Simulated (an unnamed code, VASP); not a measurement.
## HgBr (Kuzminite): VASP beside the unnamed code

One calculation is typed for both programs; each brings its own data sets and cutoff. How far apart do they land?

Calculated with the unnamed code; plane waves, with VASP 6.6.1 beside it; zone-centre phonons at LDA.

The database entry behind the starting cell is an old determination (1926), so it need not match the best structure at ambient conditions.

In doubt: the program warns that the response may not be converged on this k-mesh, which bears on the force constants and all frequencies.

## (1) Set-up

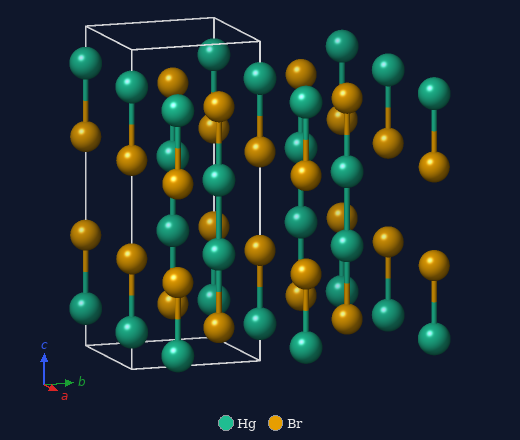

Start, viewed slightly off an axis; mercury teal, bromine orange. 2×2×1 cells are drawn. This picture shows the conventional cell, with its axes. Some periodic images of atoms are drawn too.

## (2) the unnamed code: zone-centre phonons, LDA

The unnamed code runs on its default PAW (the set named soft_2) files.

Second derivatives magnify differences that forces hide, and they need a tight electronic threshold.

input.yaml reads:

```yaml
crystal:
  lattice:
    - [-2.33, 2.33, 5.56]
    - [2.33, -2.33, 5.56]
    - [2.33, 2.33, -5.56]
  atoms:
    - { symbol: Hg, position: [0.883900603, 0.883900603, 0.0] }
    - { symbol: Hg, position: [0.116099397, 0.116099397, 0.0] }
    - { symbol: Br, position: [0.6542754562, 0.6542754562, 0.0] }
    - { symbol: Br, position: [0.3457245438, 0.3457245438, 0.0] }
hamiltonian:
  xc: lda
  pseudopotentials: { kind: paw }
kpoints:
  mp_grid: { grid: [6, 6, 6] }
scf:
  occupations: { method: fixed }
phonons:
  method: dfpt
  qpoints: [[0, 0, 0]]
  dielectric: true
  rigid_motions: translations
```

Started as:

```bash
dft run input.yaml --threads 4 --pin off --max-ram 9216MiB --backend cpu --events-out ev --progress --plain --runs-dir out
```

Numbers of over 12 decimals in the logs are rounded to 6 here.

The log of the run:

```text
Engine: dft, aarch64-unknown-linux-gnu
Pseudopotentials: kind: paw
Pseudopotential: Hg, paw, valence charge 20, recommended cutoff 420 eV (normal), Hg.paw
Pseudopotential: Br, paw, valence charge 7, recommended cutoff 420 eV (normal), Br.paw
Functional definition: SPW92
  exchange = slater_x
  correlation = pw_c
Crystal: 4 atoms, lattice volume = 120.739 Å³
Basis set: ecut = 420 eV, 2339 PW (Γ), exchange–correlation on 90×90×90 points (8 copies of the dense FFT grid, shifted against one another)
Bands: 33, of which v1, the nominal top of the filled ones, is band 27 counted from 1 (26 counted from 0)
Symmetry: 16 space group operations
k-points: 68 of 216 (irreducible under 2 space group operations, time reversal used)
Non-local potential: Hg, projectors of the file, l = 0: 3, l = 1: 2, l = 2: 2, l = 3: 1
Non-local potential: Br, projectors of the file, l = 0: 2, l = 1: 2, l = 2: 2
PAW form: soft (Blöchl's): semilocal exchange-correlation on the pseudo side does not see the compensation charge
PAW frozen core: Hg, regenerated for the run's functional, and the local potential with it (the file was generated under x = pbe(κ = 0.804, μ = 0.219515), c = pbe(β = 0.066725))
PAW frozen core: Br, regenerated for the run's functional, and the local potential with it (the file was generated under x = pbe(κ = 0.804, μ = 0.219515), c = pbe(β = 0.066725))
PAW one-centre angular grid: Hg, 590 points (default); XC on 64 Gauss nodes
PAW one-centre angular grid: Br, 110 points (default); XC on 64 Gauss nodes
Initial density: superposition of atomic densities (neutral atoms: chi_scale 0, normalization atom), corrected by the library's trained network
Initial wavefunctions: pseudopotential atomic-orbital guess
Functional: x = slater, c = lda
SCF iter   1: F=—  HF=-32433.992719 eV  |F-HF|=—  |Δ(HF+E_count)|=         —  Δρ=4.29e-3  dr2=1.72e-2  ethr=1.77e-3  ⟨swp⟩=5.0  Hψ=8084  notcnv=0  defer=252
preconditioner: auto → Resta (q_TF=auto, 2.386 Å⁻¹)  ε∞=4.9  [insulator: Δε(μ)=1.875 eV  Ē_g=10.526 eV  n_scr=32 (ndim 8)  ℏωp=20.8 eV  f_vac=0.084  ε∞_Penn≈4.9]
SCF iter   2: F=—  HF=-32433.990139 eV  |F-HF|=—  |Δ(HF+E_count)|=   2.58e-3  Δρ=2.33e-3  dr2=5.25e-3  ethr=3.19e-5  ⟨swp⟩=2.3  Hψ=4192  notcnv=0  defer=270
SCF iter   3: F=—  HF=-32433.988725 eV  |F-HF|=—  |Δ(HF+E_count)|=   1.41e-3  Δρ=4.70e-4  dr2=2.89e-4  ethr=9.72e-6  ⟨swp⟩=2.2  Hψ=2775  notcnv=0  defer=270
SCF iter   4: F=—  HF=-32433.988719 eV  |F-HF|=—  |Δ(HF+E_count)|=   5.44e-6  Δρ=1.61e-4  dr2=3.10e-5  ethr=5.35e-7  ⟨swp⟩=2.8  Hψ=4051  notcnv=0  defer=245
SCF iter   5: F=—  HF=-32433.988728 eV  |F-HF|=—  |Δ(HF+E_count)|=   8.47e-6  Δρ=5.63e-5  dr2=5.07e-6  ethr=5.74e-8  ⟨swp⟩=2.1  Hψ=3324  notcnv=0  defer=189
SCF iter   6: F=—  HF=-32433.988651 eV  |F-HF|=—  |Δ(HF+E_count)|=   7.66e-5  Δρ=1.37e-5  dr2=3.01e-7  ethr=9.39e-9  ⟨swp⟩=2.3  Hψ=3839  notcnv=0  defer=127
SCF iter   7: F=—  HF=-32433.988651 eV  |F-HF|=—  |Δ(HF+E_count)|=   1.72e-7  Δρ=3.68e-6  dr2=2.18e-8  ethr=5.57e-10  ⟨swp⟩=2.1  Hψ=3346  notcnv=0  defer=126
SCF iter   8: F=—  HF=-32433.988651 eV  |F-HF|=—  |Δ(HF+E_count)|=   7.44e-9  Δρ=5.56e-7  dr2=4.45e-10  ethr=4.04e-11  ⟨swp⟩=2.0  Hψ=3280  notcnv=0  defer=126
SCF iter   9: F=-32433.988651 eV  HF=-32433.988651 eV  |F-HF|=1.46e-11  |Δ(HF+E_count)|=  1.35e-10  Δρ=8.97e-8  dr2=1.79e-11  ethr=1.00e-12  ⟨swp⟩=13.7  Hψ=15951  notcnv=0
SCF 1 converged in 9 iterations: F = -32433.988651 eV  dr2 = 1.79e-11
  greatest PAW one-centre occupation: 1.000 electrons in one spin orbital (limit 2), on the Hg atom at site 1 (counted from 0), in its partial waves of l = 0
NSCF: frozen V_eff on 3 k-points
DFPT response loops at Γ: preconditioner auto → Resta (q_TF=auto, 2.386 Å⁻¹)  ε∞=5.6 (no band partly filled); β = 1.00, the filter's whole step (`scf.mixing.beta` (0.50) is not read by the response loops at its default; to damp them type it under 1.00, their step now; it binds the ground state too); Broyden in place of MSR1
── the response to a field inside a basis, on 6×6×6 k-points: an SCF that follows is theirs, and a resumed run solves both again ──
Bands: 28, of which v1, the nominal top of the filled ones, is band 27 counted from 1 (26 counted from 0)
k-points: 28 of 216
Initial density: handed on by an earlier stage of this run
Initial wavefunctions: pseudopotential atomic-orbital guess (no wavefunctions were taken with the density)
Eigensolver: Dense (28 Hₖ)
SCF iter   1: F=—  HF=-32433.970597 eV  |F-HF|=—  |Δ(HF+E_count)|=         —  Δρ=1.43e-4  dr2=4.31e-6  ethr=1.00e-1
preconditioner: auto → Resta (q_TF=auto, 2.386 Å⁻¹)  ε∞=8.1  [insulator: Δε(μ)=1.974 eV  Ē_g=7.815 eV  n_scr=32 (ndim 8)  ℏωp=20.8 eV  f_vac=0.075  ε∞_Penn≈8.1]
SCF iter   2: F=—  HF=-32433.970598 eV  |F-HF|=—  |Δ(HF+E_count)|=   7.02e-7  Δρ=7.31e-5  dr2=1.16e-6  ethr=7.98e-9
SCF iter   3: F=-32433.970598 eV  HF=-32433.970598 eV  |F-HF|=1.42e-8  |Δ(HF+E_count)|=   5.71e-7  Δρ=9.56e-6  dr2=4.58e-8  ethr=2.14e-9
SCF 1 converged in 3 iterations: F = -32433.970598 eV  dr2 = 4.58e-8
DFPT response loops at Γ: preconditioner auto → Resta (q_TF=auto, 2.386 Å⁻¹)  ε∞=5.5 (no band partly filled); β = 1.00, the filter's whole step (`scf.mixing.beta` (0.50) is not read by the response loops at its default; to damp them type it under 1.00, their step now; it binds the ground state too); Broyden in place of MSR1
WARN: field response: ε∞ stands inside a basis, on 6×6×6 points; the force constants stand on the 6×6×6 k-mesh, whose period is 13.68 times the interband length at k = (0.3333, 0.3333, -0.3333), direct gap 2.539 eV, under 14: take them and everything formed from them as unconverged, and compare with a denser kpoints.mp_grid
SCF converged after 9 iterations
Free energy (F): -32433.988651 eV
Harris-Foulkes:  -32433.988651 eV  (|F-HF|=1.46e-11)
Internal energy: -32433.988651 eV  (E = F + TS)
E sigma→0 (E₀):  -32433.988651 eV
Fermi energy:    5.621379 eV
--- Per-component energies (eV) ---
  E_band       = -1084.631515
  E_kinetic    = 1473.639452
  E_local      = -7595.075571  (includes V_loc(G=0)·N_el)
  E_nonlocal   = 305.527890
  E_hartree    = 3191.287954
  E_xc         = -957.612511
  E_vxc        = -730.231402  (∫ρ·V_xc dr)
  E_paw        = -23632.791101  (= ΣΔE_a)
  E_vpaw       = -921.069490  (= ΣTr[D̂ρ^β])
  E_aug_tail   = 0.001696  (compensation charges beyond the density's cutoff)
  E_ewald      = -5220.531668
  E_core_change = 1.565208  (= ΣΔE_core)
  E_smearing   = -0.000000  (= −TS)
  E_closure    = -0.000000  (closes the sum)
  Σ components = -32433.988651   (vs F -32433.988651, Δ=0.00e0)
--- Band table (eV; the first three rows and the last of 68) ---
  k-point 0: bands = [... 23 lower, 3.9775, 3.9775, 4.4246, 4.4246, 8.7182, 11.3335, 11.3335, 12.3160, ... 2 higher]
  k-point 1: bands = [... 23 lower, 3.8212, 4.3328, 4.7419, 5.1215, 8.8799, 9.8621, 10.6961, 12.7151, ... 2 higher]
  k-point 2: bands = [... 23 lower, 3.5081, 4.0934, 4.4221, 5.0491, 8.9396, 10.2748, 10.6105, 11.9685, ... 2 higher]
  k-point 67: bands = [... 23 lower, 3.4505, 4.7230, 4.7230, 4.8398, 8.0879, 11.0212, 11.9919, 12.7052, ... 2 higher]
--- Phonons (Γ-DFPT): 4 representative perturbations + reference, on 68 of 216 k-points (Σ response iterations 12) ---
  k mesh reduced under 2 symmetry operations, with k and −k counted as one. Each operation leaves every solved perturbation unchanged. A smaller set is not considered because the run solves the response to a homogeneous field
  ASR residual: 1.134e-4 → 0.000e0 eV/Å²; symmetrization residual: 9.522e-6 eV/Å²
  ASR residual per site (eV/Å²): 1.13e-4 1.13e-4 3.82e-5 3.82e-5
  Γ frequencies (cm⁻¹): 0.00 0.00 0.00 30.75 30.75 31.13 31.13 83.21 83.21 122.24 158.13 206.52
  ε∞ (high-frequency dielectric tensor):
        4.987683     0.000000    -0.000000
        0.000000     4.987683    -0.000000
       -0.000000    -0.000000     9.581058
  ε⁰ (static dielectric tensor: ions relaxed, cell fixed):
       32.720078     0.000000     0.000000
        0.000000    32.720078    -0.000000
        0.000000    -0.000000    13.230933
  ε⁰ − ε∞ (ionic part):
       27.732394     0.000000     0.000000
        0.000000    27.732394    -0.000000
        0.000000    -0.000000     3.649875
  softest optical mode at Γ: 30.75 cm⁻¹; the repairs (sum rule, projections) moved no ω² at Γ by more than (0.74 cm⁻¹)²
  Born effective charges Z* (e; rows j = field, columns β = displacement):
    site 0:
         1.37274    0.00000   -0.00000
         0.00000    1.37274   -0.00000
         0.00000    0.00000    2.52953
    site 1:
         1.37274    0.00000   -0.00000
        -0.00000    1.37274    0.00000
         0.00000    0.00000    2.52953
    site 2:
        -1.37274   -0.00000    0.00000
         0.00000   -1.37274    0.00000
         0.00000   -0.00000   -2.52953
    site 3:
        -1.37274   -0.00000    0.00000
         0.00000   -1.37274    0.00000
         0.00000    0.00000   -2.52953
  Z* charge neutrality: 4.791e-3 e pre-enforcement
  solved inside a basis spanned on kpoints, on 6×6×6 k-points, its susceptibility summed on 10×10×12: ε∞ is read to err by 3.2e-2, Z* by 2.3e-2 e (field_mesh: kpoints solves on kpoints); Z* is corrected for what the basis lacks
  optical modes at Γ without the LO–TO term, one row a degenerate level:
      ω (cm⁻¹)  modes    IR ((D/Å)²/amu)
         30.75      2             0.0000
         31.13      2             3.0433
         83.21      2             0.0000
[...]
optical modes at Γ + LO–TO along q̂ = [1.0000, 0.0000, 0.0000]:
      ω (cm⁻¹)  modes    IR ((D/Å)²/amu)
[...]
optical modes at Γ + LO–TO along q̂ = [0.0000, 1.0000, 0.0000]:
      ω (cm⁻¹)  modes    IR ((D/Å)²/amu)
[...]
158.13      1             5.1667
        206.52      1             0.0000
  optical modes at Γ + LO–TO along q̂ = [0.0000, 0.0000, 1.0000]:
      ω (cm⁻¹)  modes    IR ((D/Å)²/amu)
         30.75      2             0.0000
         31.13      2             3.0433
         83.21      2             0.0000
        122.24      1             0.0000
        185.83      1             5.1667
        206.52      1             0.0000
--- Phonons (arbitrary-q DFPT): 1 explicit q-point ---
  q = [0, 0, 0] (of the zone-centre solve; hermiticity 1.07e-6, symmetrization 5.34e-7): -0.00 0.00 0.00 30.75 30.75 31.13 31.13 83.21 83.21 122.24 158.13 206.52
  sum rule: each row above includes the acoustic sum rule's correction from the zone centre's row sums; it moved no ω² by more than (0.39 cm⁻¹)²
```

Run time: 2 min. Hardware: 4 threads of Arm Neoverse V2, shared host; peak memory 1.3 GiB; 7.3 min of CPU time.

Reading the cycles: dr2 is the Hartree energy of the density residual (eV), the measure of convergence; HF is the Harris–Foulkes estimate of the energy, which meets the free energy F at convergence.

[end of part 1 of 3]

[Lines on the potential files, build, host, timing and source positions are cut from VASP's logs without a mark.]

[Logs are printed without paths, hosts, clocks, repeated set-up lines and the standing remarks that a program may print on its own settings, such as how far it seeks lower states.]

[Hosts, paths, dates, database ids (printed as entryN), source tags and the programs' standing remarks are cut or masked in the printed files.]
